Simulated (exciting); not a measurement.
# Li3BrO: the O K edge from the Bethe–Salpeter equation, part 3 of 3

Wanted: the near-edge spectrum and the bound core excitons at the O K edge of Li3BrO.

exciting sodium; X-ray absorption, core-level Bethe-Salpeter equation, exchange and statically screened direct term, Tamm-Dancoff, all-electron LAPW+lo LDA.

So far. Step 6 (Exchange alone): Maxima (height): 4.0 eV (0.65), 7.1 eV (0.37), 10.5 eV (0.44), 13.7 eV (0.50) and 17.4 eV (0.29); 1 lower ones aren't listed. The spectrum differs from the independent-particle run by 3 % r.m.s. Step 7 (Direct term alone): Maxima (height): -0.2 eV (1.02), 1.7 eV (1.01), 8.8 eV (0.44) and 16.4 eV (0.15). The spectrum differs from the singlet run by 4 % r.m.s. The highest maximum lies at -0.2 eV (1.02), against 1.7 eV (1.00).

## (9) Ground state with other settings

Level of this step: all-electron LAPW+lo DFT, LDA, ZORA valence, Dirac core, self-consistent field (exciting).

In this try the input is made faulty on purpose, to show what that does.

Contents of input.xml:

```
<input>
  <title>Li3BrO</title>
  <structure speciespath="." autormt="false" epslat="1.0e-5">
    <crystal>
      <basevect>7.6647291601 0.0000000000 0.0000000000</basevect>
      <basevect>0.0000000000 7.6647291601 0.0000000000</basevect>
      <basevect>0.0000000000 0.0000000000 7.6647291601</basevect>
    </crystal>
    <species speciesfile="Br.xml" rmt="2.300">
      <atom coord="0.5000000000 0.5000000000 0.5000000000"/>
    </species>
    <species speciesfile="O.xml" rmt="1.813">
      <atom coord="0.0000000000 0.0000000000 0.0000000000"/>
    </species>
    <species speciesfile="Li.xml" rmt="1.904">
      <atom coord="0.0000000000 0.0000000000 0.5000000000"/>
      <atom coord="0.0000000000 0.5000000000 0.0000000000"/>
      <atom coord="0.5000000000 0.0000000000 0.0000000000"/>
    </species>
  </structure>
  <groundstate do="fromscratch" xctype="LDA_PW" ngridk="4 4 4" rgkmax="4.5" gmaxvr="14" nempty="8" swidth="0.001" maxscl="100" epsengy="1e-5"/>
</input>
```

Contents of SPECIES.xml, added lines:

```
<lo l="L">  <!-- L = 0, 1, 2 -->
  <wf matchingOrder="0" trialEnergy="0.1500" searchE="false"/>
  <wf matchingOrder="1" trialEnergy="0.1500" searchE="false"/>
  <wf matchingOrder="0" trialEnergy="0.9000" searchE="false"/>
</lo>
```

Started as:

```
$ OMP_NUM_THREADS=1 mpirun -n 4 exciting
```

Numbers of over 12 decimals in the logs are rounded to 6 here.

Log:

```text
EXCITING SODIUM started
********************************************************************************
* Ground-state run starting from atomic densities                              *
********************************************************************************
+ Starting initialization                                                      +
[... lattice and species ...]
 Spin treatment                             :    spin-unpolarised
 Number of Bravais lattice symmetries       :      48
[...]
+ Self-consistent loop stopped                                                 +
 STATE.OUT is written
********************************************************************************
* Groundstate module stopped                                                   *
********************************************************************************
 Total time spent (seconds)                 :        32.91
- CAUTION! Warnings have been written in file WARNING.OUT !                    -
| EXCITING SODIUM stopped                                                      =
[key lines of the parts left out:]
Total energy                               :     -2700.60001619
Fermi energy                               :         0.10675076
```

Wall time 34 s (4 MPI ranks of Intel Xeon at 2.70GHz, shared host).

Against the second ground state the total energy moves by 393 meV an atom and the gap by 0.07 eV.

## (10) A changed run

In this try the input is made faulty on purpose, to show what that does.

input.xml, as its differences from that of step 9:

```diff
@@ -20,3 +20,20 @@
   </structure>
-  <groundstate do="fromscratch" xctype="LDA_PW" ngridk="4 4 4" rgkmax="4.5" gmaxvr="14" nempty="8" swidth="0.001" maxscl="100" epsengy="1e-5"/>
+  <groundstate do="skip" xctype="LDA_PW" ngridk="4 4 4" rgkmax="4.5" gmaxvr="14" nempty="8" swidth="0.001" maxscl="100" epsengy="1e-5"/>
+  <xs xstype="BSE" ngridk="4 4 4" ngridq="4 4 4" vkloff="0.097 0.273 0.493" rgkmax="4.5" nempty="29" gqmax="3" lmaxapwwf="5" lmaxemat="2" broad="0.01654" tevout="true">
+    <energywindow intv="18.058 19.675" points="439"/>
+    <screening screentype="full" nempty="50"/>
+    <BSE xas="true" xasspecies="2" xasatom="1" xasedge="K" bsetype="singlet" nstlxas="1 25"/>
+    <qpointset>
+      <qpoint>0 0 0</qpoint>
+    </qpointset>
+    <plan>
+      <doonly task="xsgeneigvec"/>
+      <doonly task="writepmatxs"/>
+      <doonly task="scrgeneigvec"/>
+      <doonly task="scrwritepmat"/>
+      <doonly task="screen"/>
+      <doonly task="scrcoulint"/>
+      <doonly task="exccoulint"/>
+    </plan>
+  </xs>
 </input>
```

Contents of input.xml for the last start (plan only):

```
  <plan>
    <doonly task="bse"/>
  </plan>
```

Started as:

```
$ OMP_NUM_THREADS=1 mpirun -n 4 exciting
$ OMP_NUM_THREADS=4 exciting
```

Log:

```text
| EXCITING SODIUM started for task xsgeneigvec ( 301)                          =
One-shot GS runs for BSE calculations
One-shot GS runs for k+qmt/2 grids
Info(xsgeneigvec): Generating eigenvectors for Q-point      1
Info(xsgeneigvec): Generation of eigenvectors finished
| EXCITING SODIUM started for task writepmatxs ( 320)                          =
Info(writepmatxs): Momentum matrix elements finished
| EXCITING SODIUM started for task scrgeneigvec ( 401)                         =
One-shot GS runs for BSE calculations
One-shot GS runs for k+qmt/2 grids
[...]
Info(setup_bse_block): Setting up RR part of hamiltonian
Info(setup_bse_block): Singlet spin state
Info(bse): Diagonalizing RR Hamiltonian (TDA)
Info(bse): Invoking Lapack routine ZHEEVR
      3200 eigen solutions found in the interval:
         i1=       1 i2=    3200
Info(bse): Writing excition energies and oscillator strengths to text file.
Info(makespectrum_dist): Making spectrum using formula for coupling with time reversed AR basis.
Info(makespectrum_dist): Using formalism for vanishing momentum transfer.
Info(writederived): Writing quantities derived from the macroscopic dielectric function.
Info(bselauncher): Spectrum finished for iqmt=  1
Info(bselauncher): All done for BSE type singlet
```

It took 14 min on 4 MPI ranks.

The input has a fault: the basis cutoff rgkmax is far too low. The spectrum differs from the singlet run by 28 % r.m.s. Moving the earlier curve by +0.5 eV leaves 3 %. The highest maximum lies at 2.3 eV (1.00), against 1.7 eV (1.00). The first bright state moves from -0.30 to 0.15 eV. The lowest bare transition of this run lies at 0.83 eV, against 0.38. A small basis shifts bands and core levels against each other.

```
E (eV)  first run  this run
  -4.0       0.03      0.02
  -3.0       0.04      0.03
  -2.0       0.08      0.06
  -1.0       0.25      0.14
   0.0       0.95      0.69
   1.0       0.62      0.65
   2.0       0.95      0.92
   3.0       0.46      0.68
   4.0       0.29      0.35
   5.0       0.22      0.24
   6.0       0.30      0.24
   7.0       0.32      0.32
   8.0       0.34      0.32
   9.0       0.44      0.40
  10.0       0.31      0.38
  11.0       0.28      0.31
  12.0       0.25      0.26
  13.0       0.18      0.23
  14.0       0.13      0.15
  15.0       0.11      0.14
  16.0       0.14      0.11
  17.0       0.12      0.16
  18.0       0.11      0.11
```

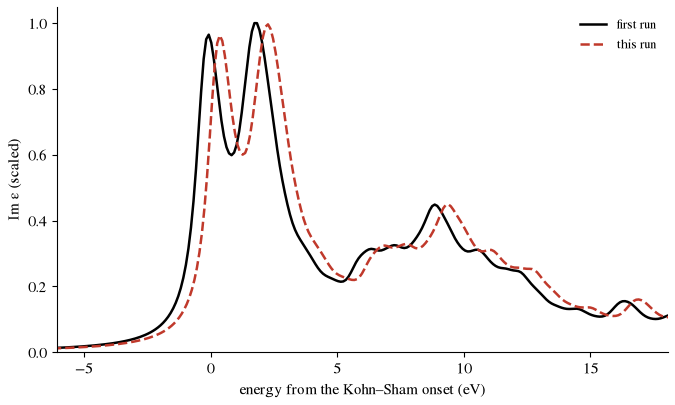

This run beside the first singlet run.

## (11) From independent particles to the full kernel

```
      level  curve passes 0.15 (eV)  highest maximum (eV)  its height
         IP                     0.8                   4.0        0.67
        RPA                     0.8                   4.0        0.65
direct only                    -1.4                  -0.2        1.02
    singlet                    -1.3                   1.7        1.00
```

```
E (eV)    IP   RPA  direct only  singlet
  -4.0  0.01  0.01         0.03     0.03
  -3.0  0.01  0.01         0.04     0.04
  -2.0  0.02  0.02         0.09     0.08
  -1.0  0.03  0.03         0.28     0.25
   0.0  0.06  0.06         0.99     0.95
   1.0  0.21  0.20         0.65     0.62
   2.0  0.21  0.20         0.93     0.95
   3.0  0.33  0.31         0.44     0.46
   4.0  0.67  0.64         0.28     0.29
   5.0  0.54  0.54         0.21     0.22
   6.0  0.31  0.31         0.30     0.30
   7.0  0.36  0.36         0.32     0.32
   8.0  0.33  0.33         0.33     0.34
   9.0  0.28  0.28         0.43     0.44
  10.0  0.42  0.41         0.30     0.31
  11.0  0.41  0.41         0.27     0.28
  12.0  0.42  0.43         0.24     0.25
  13.0  0.45  0.46         0.17     0.18
  14.0  0.43  0.45         0.13     0.13
  15.0  0.28  0.29         0.11     0.11
  16.0  0.23  0.24         0.14     0.14
  17.0  0.26  0.27         0.12     0.12
  18.0  0.24  0.25         0.11     0.11
```

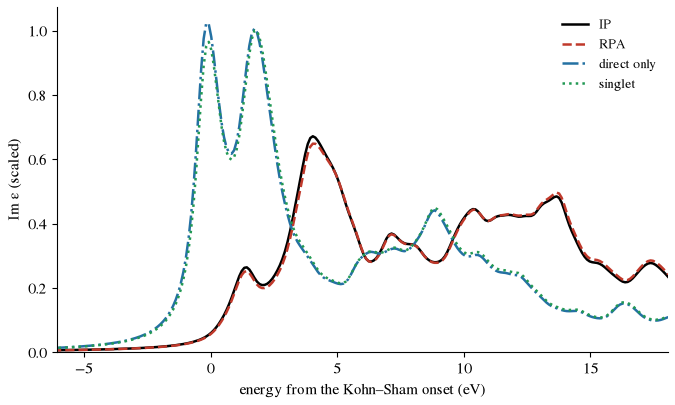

The spectrum at each level.

## (12) Outcome

| Quantity | Value |
| --- | --- |
| absorber and edge | O K, atom 2 |
| surroundings | 6 Li at 2.03 Å (octahedral, site symmetry m-3m) |
| first bright state | -0.30 eV from the Kohn–Sham onset, on this mesh |
| highest maximum | 1.7 eV |
| cost of the BSE run | 17 min on 4 MPI ranks of Intel Xeon at 2.70GHz, shared host; the last task ran on as many threads |

**Reading.** Is a core exciton bound? Undecided on this mesh: the first bright state (over 5 % of the brightest) lies at -0.30 eV from the Kohn–Sham onset and at -0.69 eV from the lowest bare transition of its own mesh; weaker or dark states reach down to -0.72 eV. Changing the half width (eV) from 0.45 to 1.35 alters the spectrum by 29 % r.m.s. Exchange alone changes the independent-particle spectrum by 3 % r.m.s. Leaving exchange out of the full kernel changes the spectrum by 4 % r.m.s. Binding energies aren't converged on 64 k points, and fine structure above the first lines is partly noise of the mesh. Exchange and the short-range direct term aren't converged in the kernel cutoff. The zero comes from the unshifted 4×4×4 ground-state mesh; it is exact only where the band minimum lies on that mesh. The Kohn–Sham onset, 503 eV, is no photon energy: the scale needs a rigid shift. Bands and screening come from semilocal DFT, whose small gap overscreens. Vibrations and energy-dependent lifetimes are left out. The structure is a published determination, not relaxed.

[Banner, clock and machine lines of the logs are left out without a mark of their own.]

[Logs are printed without paths, hosts, clocks, repeated set-up lines and the standing remarks that a program may print on its own settings, such as how far it seeks lower states.]

[Hosts, paths, dates, database ids (printed as entryN), source tags and the programs' standing remarks are cut or masked in the printed files.]
